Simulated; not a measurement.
**Single-point calculation, with input and output: C**

System: C (slab, 8 atoms in the cell).
Method: DFT, PBE, dispersion d3bjatm, plane waves, PAW, no spin polarisation.

The structure derives from a Materials Project entry.

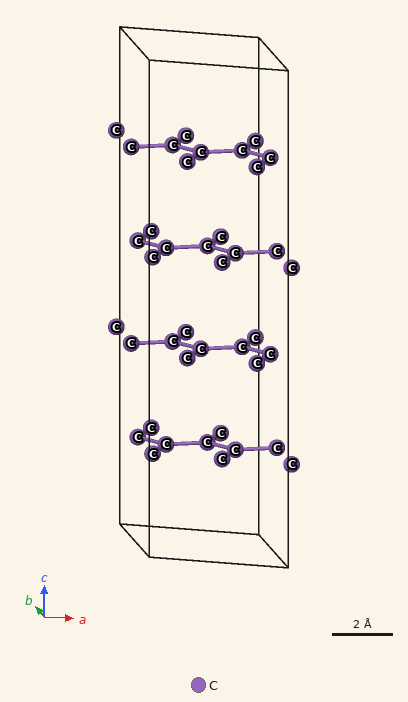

*The structure (ball-and-stick view of the 2 × 2 repeat of the cell, with the vacuum cut short, seen slightly off an axis). An atom can appear more than once, as a periodic image.*

## Summary

```csv
quantity,value
outcome,converged
electrons treated,32
free energy,−2008.4996 eV
Fermi energy,1.285 eV
gap on the k-point mesh,0.13 eV
largest force (length of the vector),0.003 eV/Å
hardware,"2 threads of AMD EPYC (Zen 5), 32 GiB of memory available, shared host"
wall time,2.1 s (CPU time 4.2 s)
peak memory,0.47 GiB
```

Settings chosen away from the usual ones: hamiltonian.dispersion set to d3bjatm (from d3bj).

## Input file
```yaml
crystal:
  lattice:
    - [2.4655379958, 0.0, 0.0]
    - [-1.2327689979, 2.1341461202, 0.0]
    - [0.0, 0.0, 27.1985170553]
  atoms:
    - { symbol: C, position: [0.0833101793, 0.1666203587, 0.3125170384] }
    - { symbol: C, position: [0.4166898206, 0.8333796413, 0.3125170384] }
    - { symbol: C, position: [0.5833101794, 0.1666203587, 0.4375066911] }
    - { symbol: C, position: [0.9166898206, 0.8333796413, 0.4375066911] }
    - { symbol: C, position: [0.0833101793, 0.1666203587, 0.5624933089] }
    - { symbol: C, position: [0.4166898206, 0.8333796413, 0.5624933089] }
    - { symbol: C, position: [0.5833101794, 0.1666203587, 0.6874829616] }
    - { symbol: C, position: [0.9166898206, 0.8333796413, 0.6874829616] }
basis:
  ecutwfc: 420
kpoints:
  mp_grid: { grid: [12, 12, 1] }
hamiltonian:
  xc: pbe
  dispersion: d3bjatm
scf:
  occupations: { method: gaussian, width: 0.1 }
output:
  forces: true
  eigenvalues: true
efield:
  axis: 3
  dipole_correction: true
  ramp_width: 0.04
```

Command:
```bash
dft run input.yaml --threads 2 --pin off --max-ram 5120MiB --backend cpu --events-out ev --progress --plain --runs-dir out
```

## What the program printed
```
Engine: dft, x86_64-unknown-linux-gnu
Pseudopotentials: kind: paw
Pseudopotential: C, paw, valence charge 4, recommended cutoff 420 eV (normal), C.paw
Functional definition: PBE
  parameter kappa = 0.804
  parameter beta = 0.06672455060314922
  exchange = pbe_x(kappa = kappa, mu = beta*pi^2/3)
  correlation = pbe_c(beta = beta)
Crystal: 8 atoms, lattice volume = 143.114 Å³
Basis set: ecut = 420 eV, 2689 PW (Γ), exchange–correlation on 36×36×384 points (8 copies of the dense FFT grid, shifted against one another)
Bands: 24, of which v1, the nominal top of the filled ones, is band 16 counted from 1 (15 counted from 0)
Symmetry: 4 space group operations
k-points: 43 of 144
Non-local potential: C, projectors of the file, l = 0: 2, l = 1: 2, l = 2: 1
PAW form: soft (Blöchl's): semilocal exchange-correlation on the pseudo side does not see the compensation charge
PAW one-centre angular grid: C, 110 points (default); XC on 64 Gauss nodes
Initial density: superposition of atomic densities (neutral atoms: chi_scale 0, normalization atom), corrected by the library's trained network
Initial wavefunctions: pseudopotential atomic-orbital guess
Functional: x = pbe(κ = 0.804, μ = 0.2195149727645171), c = pbe(β = 0.06672455060314922)
SCF iter   1: F=—  HF=-2008.498122 eV  |F-HF|=—  |Δ(HF+E_count)|=         —  Δρ=2.12e-3  dr2=6.36e-3  ethr=1.77e-3  p=0.000 e·Å  D=2.08e-13 V/Å  ΔV_dip=-0.00 eV  dr2_dipole=2.40e-10  V_vac-E_F(+/−)=4.48/4.48 eV  ⟨swp⟩=7.9  Hψ=5707  notcnv=0
efield: sawtooth ramp at fractional position 0.9800 (placed from the atoms, in the widest stretch of the axis that holds none; the zero of the levels goes with the place), width 0.0400; the density the first Hamiltonian is built on has a dipole p = 0.000 e·Å; the dipole correction subtracts the counter field D = 2.08e-13 V/Å, which shifts the + side's vacuum level by -0.00 eV against the − side's; the planar-averaged density in the ramp window peaks in size at 1.6e-5 e/Å³
preconditioner: auto → LDOS  [insulator: Δε(μ)=0.129 eV  Ē_g=15.215 eV  σ=0.100 eV  W_gap=0.64  n_scr=18 (ndim 8)  ℏωp=17.6 eV  f_vac=0.498  D(μ)=0.24/eV (n_scr^D=4)  ε∞_Penn≈2.3  β→1.0]
SCF iter   2: F=—  HF=-2008.500360 eV  |F-HF|=—  |Δ(HF+E_count)|=   2.24e-3  Δρ=7.86e-4  dr2=2.70e-3  ethr=1.99e-5  p=-0.000 e·Å  D=-2.33e-6 V/Å  ΔV_dip=0.00 eV  dr2_dipole=6.08e-9  V_vac-E_F(+/−)=4.20/4.20 eV  ⟨swp⟩=2.4  Hψ=2205  notcnv=0  defer=93
SCF iter   3: F=—  HF=-2008.499724 eV  |F-HF|=—  |Δ(HF+E_count)|=   6.36e-4  Δρ=3.69e-4  dr2=8.44e-4  ethr=8.43e-6  p=-0.000 e·Å  D=-6.61e-6 V/Å  ΔV_dip=0.00 eV  dr2_dipole=4.62e-9  V_vac-E_F(+/−)=4.30/4.30 eV  ⟨swp⟩=2.5  Hψ=1721  notcnv=0  defer=93
SCF iter   4: F=—  HF=-2008.499527 eV  |F-HF|=—  |Δ(HF+E_count)|=   1.97e-4  Δρ=9.81e-5  dr2=3.32e-5  ethr=2.64e-6  p=-0.000 e·Å  D=-1.07e-6 V/Å  ΔV_dip=0.00 eV  dr2_dipole=4.70e-10  V_vac-E_F(+/−)=4.28/4.28 eV  ⟨swp⟩=2.2  Hψ=1199  notcnv=0  defer=93
SCF iter   5: F=—  HF=-2008.499578 eV  |F-HF|=—  |Δ(HF+E_count)|=   5.15e-5  Δρ=1.44e-5  dr2=1.80e-6  ethr=1.04e-7  p=-0.000 e·Å  D=-1.04e-6 V/Å  ΔV_dip=0.00 eV  dr2_dipole=3.37e-12  V_vac-E_F(+/−)=4.28/4.28 eV  ⟨swp⟩=2.1  Hψ=1434  notcnv=0  defer=91
iter 6 met the thresholds in force, and the SCF goes on: an eigenvalue changes by 27.55 meV, over its tolerance of 10.00 meV (output.eigenvalues, Limitations)
SCF iter   6: F=-2008.499578 eV  HF=-2008.499578 eV  |F-HF|=7.45e-8  |Δ(HF+E_count)|=   1.75e-8  Δρ=4.35e-6  dr2=2.85e-8  ethr=3.13e-10  p=0.000 e·Å  D=4.28e-8 V/Å  ΔV_dip=-0.00 eV  dr2_dipole=1.24e-12  V_vac-E_F(+/−)=4.28/4.28 eV  ⟨swp⟩=13.6  Hψ=6812  notcnv=0
SCF iter   7: F=-2008.499578 eV  HF=-2008.499578 eV  |F-HF|=3.96e-9  |Δ(HF+E_count)|=   7.96e-8  Δρ=1.17e-6  dr2=1.01e-9  ethr=8.91e-11  p=0.000 e·Å  D=6.25e-9 V/Å  ΔV_dip=-0.00 eV  dr2_dipole=2.08e-13  V_vac-E_F(+/−)=4.28/4.28 eV  ⟨swp⟩=6.2  Hψ=4443  notcnv=0
SCF 1 converged in 7 iterations: F = -2008.499578 eV  dr2 = 1.01e-9
  greatest PAW one-centre occupation: 0.673 electrons in one spin orbital (limit 2), on the C atom at site 5 (counted from 0), in its partial waves of l = 0
SCF converged after 7 iterations
an eigenvalue changed by more than its tolerance at an iteration that met the thresholds in force, so the SCF went on 1 time: the last check found none over its tolerance
Free energy (F): -2008.499578 eV
Harris-Foulkes:  -2008.499578 eV  (|F-HF|=3.96e-9)
Internal energy: -2008.498400 eV  (E = F + TS)
E sigma→0 (E₀):  -2008.498989 eV
Entropy (-TS):   -0.001178 eV (-0.147 meV/atom)
Fermi energy:    1.284642 eV
Dipole field:    D = 0.000001 V/Å  (p = 0.000001 e·Å, saw-weighted, corrected)
Work function:   Φ+ = 4.2764 eV   Φ− = 4.2764 eV
Levels:          The Fermi level and band energies are counted from a zero that moves with the ramp; work functions are not
--- Per-component energies (eV) ---
  E_band       = -251.185628
  E_kinetic    = 727.372614
  E_local      = -22276.813265  (includes V_loc(G=0)·N_el)
  E_nonlocal   = 218.432054
  E_hartree    = 10804.876166
  E_xc         = -384.042247
  E_vxc        = -475.490386  (∫ρ·V_xc dr)
  E_paw        = -794.761150  (= ΣΔE_a)
  E_vpaw       = -54.439326  (= ΣTr[D̂ρ^β])
  E_aug_tail   = 0.000062  (compensation charges beyond the density's cutoff)
  E_efield     = 0.000000  (sawtooth field / dipole correction)
  E_vefield    = 0.000000  (∫n·V_field dr)
  E_ewald      = 9697.482224
  E_disp       = -1.044858  (pairwise vdW)
  E_smearing   = -0.001178  (= −TS)
  E_closure    = -0.000000  (closes the sum)
  Σ components = -2008.499578   (vs F -2008.499578, Δ=0.00e0)
--- Forces (eV/Å), atoms counted from 1 ---
  atom   1  C      0.00000000     0.00109658    -0.00094421
  atom   2  C      0.00000000    -0.00109658    -0.00094421
  atom   3  C      0.00000000     0.00116607    -0.00299657
  atom   4  C      0.00000000    -0.00116607    -0.00299657
  atom   5  C      0.00000000     0.00116652     0.00299673
  atom   6  C      0.00000000    -0.00116652     0.00299673
  atom   7  C      0.00000000     0.00109629     0.00094447
  atom   8  C      0.00000000    -0.00109629     0.00094447
  max |Σ_I F_I| component: 8.58e-7 eV/Å
--- Band table (eV; the first three rows and the last of 43) ---
  k-point 0: bands = ["-18.3370", "-18.2732", "-18.1893", "-18.1176", "-7.0322", "-6.6164", "-6.0559", "-5.5528", "-1.7531", "-1.7492", "-1.7396", "-1.7393", "-1.7373", "-1.7311", "-1.7258", "-1.7252", "4.8040", "4.9090", "5.7699", "6.3917", "6.6744", "8.0939", "8.1545", "9.6045"]
  k-point 1: bands = ["-18.1718", "-18.1087", "-18.0256", "-17.9546", "-6.8322", "-6.4186", "-5.8615", "-5.3618", "-2.3952", "-2.3926", "-2.3828", "-2.3732", "-2.0939", "-2.0892", "-2.0767", "-2.0640", "5.0248", "5.1310", "5.9920", "6.5994", "6.8952", "8.2905", "8.3708", "9.6896"]
  k-point 2: bands = ["-17.6779", "-17.6168", "-17.5362", "-17.4672", "-6.2365", "-5.8301", "-5.2838", "-4.7948", "-4.0459", "-4.0365", "-4.0192", "-4.0026", "-2.8912", "-2.8854", "-2.8718", "-2.8580", "5.6863", "5.7962", "6.6565", "7.2235", "7.5562", "8.8662", "9.0087", "9.5770"]
  k-point 42: bands = ["-14.0246", "-13.9792", "-13.9185", "-13.8659", "-9.2874", "-9.2574", "-9.2152", "-9.1774", "-7.7032", "-7.6827", "-7.6524", "-7.6244", "-1.9619", "-1.6535", "-1.2532", "-0.9114", "3.6798", "3.9396", "4.2778", "4.5670", "10.6405", "10.7109", "11.2246", "11.9048"]
```
